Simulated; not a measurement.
# Si: stress in a strained cell

Si is deformed so: zz strain of +1 %. What stress and forces result, by LAPW, PAW and all-electron datasets made for the crystal?

Computed with an electronic-structure code (DFT PBE, scalar-relativistic, unless a step's input says otherwise).

### 1 The structure to begin with

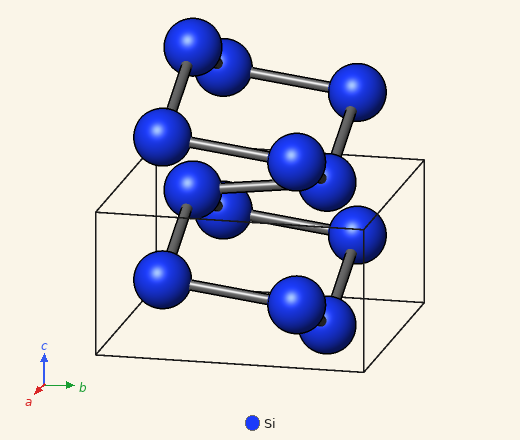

Start, viewed slightly off an axis; silicon blue. 1×1×2 cells are drawn. The cell drawn here is the conventional one.

As a file:

```
CELL_PARAMETERS angstrom
-2.25100 2.36850 1.27500
2.25100 -2.36850 1.27500
2.25100 2.36850 -1.27500
ATOMIC_POSITIONS crystal
Si 0.80700 0.55700 0.25000
Si 0.19300 0.44300 0.75000
```

Atoms are numbered in the order of the input: Si1, Si2.

### 2 After the deformation

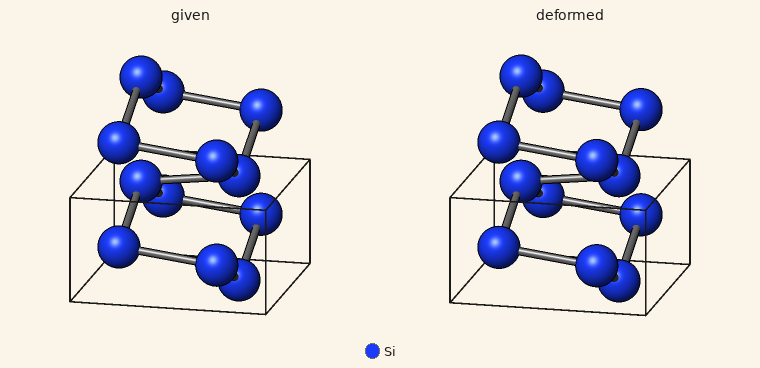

Given and deformed, at one scale.

Space group Imma before, Imma after.

### 3 LAPW, all electrons

input.yaml

```yaml
crystal:
  lattice:
    - [-2.251, 2.3685, 1.28775]
    - [2.251, -2.3685, 1.28775]
    - [2.251, 2.3685, -1.28775]
  atoms:
    - { symbol: Si, position: [0.807, 0.557, 0.25] }
    - { symbol: Si, position: [0.193, 0.443, 0.75] }
kpoints:
  mp_grid: { grid: [16, 16, 16] }
  band_path:
    path:
      - [0.0, 0.0, 0.0]
      - [0.5, -0.5, 0.5]
      - [0.4758105458, -0.4758105458, 0.5241894542]
      - [-0.4758105458, 0.4758105458, 0.4758105458]
      - [0.0, 0.0, 0.0]
      - [0.3239020265, 0.3239020265, -0.3239020265]
      - [0.6760979735, -0.3239020265, 0.3239020265]
      - [0.5, -0.5, 0.5]
      - [0.0, 0.0, 0.0]
    npoints: 5
scf:
  occupations: { method: fermi_dirac, width: 0.05 }
hamiltonian:
  xc: pbe
  pseudopotentials: { kind: all_electron, lapw: { basis_error: 0.0005 } }
output:
  forces: true
  stress: true
  eigenvalues: true
```

Run with:

```bash
dft run input.yaml --threads 1 --pin off --max-ram 3072MiB --backend cpu --events-out ev --progress --plain --runs-dir out
```

Output, cut to the lines that bear on the results:

```text
LAPW: plane waves up to 7.811 Å⁻¹, error target 5.0e-4 eV per atom; small_component_spin mean_spin; Si in spheres of 1.193 Å, 12 of its electrons in bands, Dirac shells []
[...]
Pseudopotentials: kind: all_electron
Pseudopotential: Si, LAPW, valence charge 12, Koelling and Harmon's equation, gaussian nucleus
Functional definition: PBE
[...]
Crystal: 2 atoms, lattice volume = 27.463 Å³
Basis set: ecut = 232.44801945215588 eV, 219 PW (Γ), FFT grids on a1+a2, a2, a3, exchange–correlation at level 2
Bands: 16, of which v1, the nominal top of the filled ones, is band 12 counted from 1 (11 counted from 0)
Symmetry: 8 space group operations
Space group: Imma (ITA 74), of the structure as read, at distance tolerance 3.0e-5 Å
k-points: 621 of 4096
[...]
SCF iter   1: F=—  HF=-15783.833489 eV  |F-HF|=—  |Δ(HF+E_count)|=         —  Δρ=2.45e-2  dr2=8.88e-2  ethr=3.70e-4  ⟨swp⟩=2.9  Hψ=71002  notcnv=0
[...]
the basis was enlarged: its passes take 349.2 KiB over the memory plan, 1 of 1 planned eigensolver slots
[...]
SCF iter   6: F=-15783.822330 eV  HF=-15783.822330 eV  |F-HF|=5.22e-10  |Δ(HF+E_count)|=   1.05e-7  Δρ=2.28e-6  dr2=1.00e-9  ethr=4.05e-10  ⟨swp⟩=3.0  Hψ=28213  notcnv=0
[...]
NSCF: frozen V_eff on 41 k-points
SCF converged after 6 iterations
Free energy (F): -15783.822330 eV
[...]
E sigma→0 (E₀):  -15783.819250 eV
Entropy (-TS):   -0.006161 eV (-3.081 meV/atom)
Fermi energy:    12.931164 eV
[...]
--- Forces (eV/Å), atoms counted from 1 ---
  atom   1  Si     0.00000000     0.00000000     0.00857931
  atom   2  Si     0.00000000     0.00000000    -0.00857931
[...]
--- Stress (GPa, compression-positive) ---
       13.245548       0.000000       0.000000
        0.000000      16.715632       0.000000
        0.000000       0.000000      12.506139
  P = ⅓ Tr σ = 14.1558 GPa (141.558 kbar)
--- Band table (eV; the first three rows and the last of 621) ---
  k-point 0: bands = ["-121.3538", "-121.3484", "-77.4090", "-77.4059", "-77.4046", "-77.3943", "-77.3750", "-77.3518", "-1.7753", "10.0647", "10.5187", "11.4073", "14.1135", "20.7085", "22.1405", "22.7339"]
[...]
```

Wall time 26 s (1 thread of Intel Xeon 6975P-C (Granite Rapids), shared host); peak memory 0.75 GiB.

In short: pressure 14.16 GPa; no gap; largest force 0.009 eV/Å.

### 4 PAW with frozen cores

input.yaml

```yaml
crystal:
  lattice:
    - [-2.251, 2.3685, 1.28775]
    - [2.251, -2.3685, 1.28775]
    - [2.251, 2.3685, -1.28775]
  atoms:
    - { symbol: Si, position: [0.807, 0.557, 0.25] }
    - { symbol: Si, position: [0.193, 0.443, 0.75] }
kpoints:
  mp_grid: { grid: [16, 16, 16] }
scf:
  occupations: { method: fermi_dirac, width: 0.05 }
hamiltonian:
  xc: pbe
  pseudopotentials: { kind: paw }
output:
  forces: true
  stress: true
  eigenvalues: true
  efg: { contact_densities: true }
  write_density: true
  write_potential: true
  elf: true
  volumetric_format: npy
```

Run with:

```bash
dft run input.yaml --threads 1 --pin off --max-ram 3072MiB --backend cpu --events-out ev --progress --plain --runs-dir out
```

Output, cut to the lines that bear on the results:

```text
[...]
Pseudopotentials: kind: paw
Pseudopotential: Si, paw, valence charge 4, recommended cutoff 420 eV (normal)
Functional definition: PBE
[...]
Crystal: 2 atoms, lattice volume = 27.463 Å³
Basis set: ecut = 420 eV, 537 PW (Γ), exchange–correlation on 48×48×48 points (8 copies of the dense FFT grid, shifted against one another)
Bands: 8, of which v1, the nominal top of the filled ones, is band 4 counted from 1 (3 counted from 0)
Symmetry: 8 space group operations
Space group: Imma (ITA 74), of the structure as read, at distance tolerance 3.0e-5 Å
k-points: 621 of 4096
[...]
SCF iter   1: F=—  HF=-1270.905491 eV  |F-HF|=—  |Δ(HF+E_count)|=         —  Δρ=2.05e-3  dr2=8.27e-4  ethr=1.77e-3  ⟨swp⟩=5.2  Hψ=40387  notcnv=0
[...]
Entropy (-TS):   -0.006163 eV (-3.082 meV/atom)
Fermi energy:    11.132297 eV
[...]
--- Forces (eV/Å), atoms counted from 1 ---
  atom   1  Si     0.00000000     0.00000000     0.00877211
  atom   2  Si     0.00000000     0.00000000    -0.00877211
[...]
--- Stress (GPa, compression-positive) ---
       13.257416       0.000000       0.000000
        0.000000      16.745453       0.000000
        0.000000       0.000000      12.516567
  P = ⅓ Tr σ = 14.1731 GPa (141.731 kbar)
--- PAW observables at the nuclei: V_zz in 10²¹ V/m², potentials from the cell's mean, atoms counted from 1 ---
  atom   1  Si V_zz =    -2.698391   η = 0.3279   by run symmetry: allowed
            electrostatic potential = -1363.377897 V   contact ρ = 12813.801040 e/Å³
  atom   2  Si V_zz =    -2.698391   η = 0.3279   by run symmetry: allowed
            electrostatic potential = -1363.377897 V   contact ρ = 12813.801040 e/Å³
--- Band table (eV; the first three rows and the last of 621) ---
  k-point 0: bands = ["-3.5733", "8.2665", "8.7215", "9.6095", "12.3098", "18.9047", "20.3436", "20.9342"]
[...]
```

It took 5.7 s on 1 thread of Intel Xeon 6975P-C (Granite Rapids), shared host; peak memory 0.48 GiB.

Read from it: pressure 14.17 GPa; no gap; largest force 0.009 eV/Å; Vzz Si1 -2.70 (η = 0.33) (10²¹ V/m²).

The fields are shown in the conventional cell of this run's space group, carried over from its grid by interpolation.

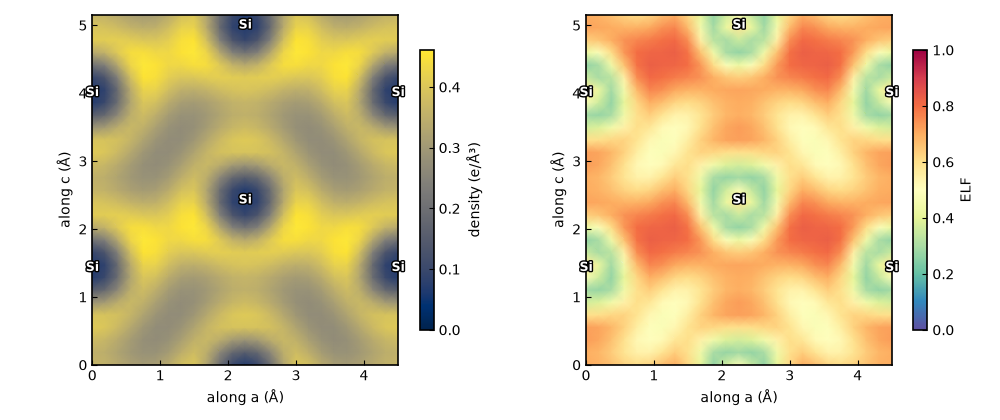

Density (left) and ELF (right) in a lattice plane of the grid's cell (edges 4.50 and 2.58 Å, at 0.250 of the third edge), which holds Si. Only atoms in the plane are labelled. Both are smooth fields of the valence electrons: close to the nuclei they are not physical.

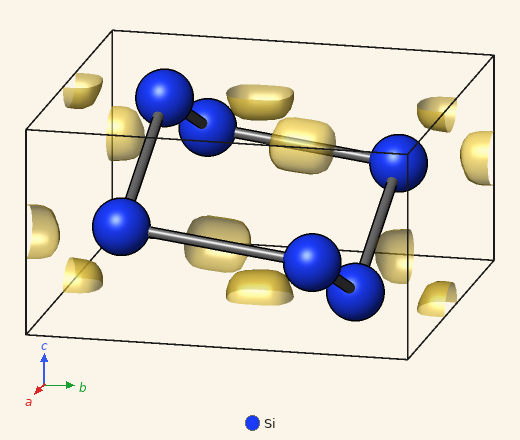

Surface of ELF = 0.85, drawn in one cell.

Outside the cores ELF peaks at 0.91 on the Si–Si line, 1.2 Å from Si.

### 5 Datasets made for this crystal

input.yaml, as its differences from that of step 4:

```diff
@@ -14,3 +14,3 @@
   xc: pbe
-  pseudopotentials: { kind: paw }
+  pseudopotentials: { kind: all_electron, datasets: crystal }
 output:
@@ -20,5 +20 @@
   efg: { contact_densities: true }
-  write_density: true
-  write_potential: true
-  elf: true
-  volumetric_format: npy
```

Run with:

```bash
dft run input.yaml --threads 1 --pin off --max-ram 3072MiB --backend cpu --events-out ev --progress --plain --runs-dir out
```

Output, cut to the lines that bear on the results:

```text
[...]
Pseudopotentials: kind: all_electron
Pseudopotential: Si, paw, valence charge 12, recommended cutoff 200 eV (normal), Koelling and Harmon's equation, gaussian nucleus
Functional definition: PBE
[...]
Crystal: 2 atoms, lattice volume = 27.463 Å³
Basis set: ecut = 200 eV, 167 PW (Γ), exchange–correlation on 40×40×40 points (8 copies of the dense FFT grid, shifted against one another)
Bands: 8, of which v1, the nominal top of the filled ones, is band 4 counted from 1 (3 counted from 0)
Symmetry: 8 space group operations
Space group: Imma (ITA 74), of the structure as read, at distance tolerance 3.0e-5 Å
k-points: 621 of 4096
[...]
SCF iter   1: F=—  HF=-15783.751075 eV  |F-HF|=—  |Δ(HF+E_count)|=         —  Δρ=2.95e-2  dr2=1.32e-1  ethr=1.49e-3  ⟨swp⟩=4.0  Hψ=35525  notcnv=0
[...]
--- Forces (eV/Å), atoms counted from 1 ---
  atom   1  Si     0.00000000     0.00000000     0.00848725
  atom   2  Si     0.00000000     0.00000000    -0.00848725
[...]
--- Stress (GPa, compression-positive) ---
       13.243601       0.000000       0.000000
        0.000000      16.713548       0.000000
        0.000000       0.000000      12.503733
  P = ⅓ Tr σ = 14.1536 GPa (141.536 kbar)
  It holds what live shells' own plane waves past their cutoff add
--- PAW observables at the nuclei: V_zz in 10²¹ V/m², potentials from the cell's mean, atoms counted from 1 ---
  atom   1  Si V_zz =    -2.690244   η = 0.3266   by run symmetry: allowed
            electrostatic potential = -1363.158856 V   contact ρ = 12822.789006 e/Å³
  atom   2  Si V_zz =    -2.690244   η = 0.3266   by run symmetry: allowed
            electrostatic potential = -1363.158856 V   contact ρ = 12822.789006 e/Å³
--- Band table (eV; the first three rows and the last of 621) ---
  k-point 0: bands = ["-1.7753", "10.0647", "10.5185", "11.4073", "14.1134", "20.7087", "22.1404"]
[...]
```

Wall time 9.9 s (1 thread of Intel Xeon 6975P-C (Granite Rapids), shared host); peak memory 0.52 GiB.

Result: pressure 14.15 GPa; no gap; largest force 0.008 eV/Å; Vzz Si1 -2.69 (η = 0.33) (10²¹ V/m²).

### 6 Stress and forces compared

Stress (GPa, compression positive):

```csv
method,xx,yy,zz,yz,xz,xy
LAPW,13.25,16.72,12.51,0.00,0.00,0.00
PAW,13.26,16.75,12.52,0.00,0.00,0.00
crystal datasets,13.24,16.71,12.50,0.00,0.00,0.00
```

Forces (eV/Å):

```csv
atom,LAPW x,LAPW y,LAPW z,PAW x,PAW y,PAW z,crystal datasets x,crystal datasets y,crystal datasets z
Si1,0.000,0.000,0.009,0.000,0.000,0.009,0.000,0.000,0.008
Si2,0.000,0.000,-0.009,0.000,0.000,-0.009,0.000,0.000,-0.008
```

| method | pressure (GPa) | largest force (eV/Å) | Vzz Si1 (10²¹ V/m²) | SCF cycles, all passes |
| --- | --- | --- | --- | --- |
| LAPW | 14.16 | 0.009 | – | 6 |
| PAW | 14.17 | 0.009 | -2.70 | 6 |
| crystal datasets | 14.15 | 0.008 | -2.69 | 6 |

### 7 Outcome

| quantity | value |
| --- | --- |
| pressure | LAPW 14.16, PAW 14.17, crystal datasets 14.15 GPa |
| largest shear or deviatoric stress (LAPW) | 2.56 GPa |

**Reading.** The largest part of the stress beyond the pressure is 2.56 GPa in size, in the yy component; the atoms are carried along and not relaxed. No run of the undeformed cell stands beside it, so the pressure holds what the given cell had before the change. PAW: stress within 0.03 GPa of LAPW. Crystal datasets: stress within 0.01 GPa of LAPW.
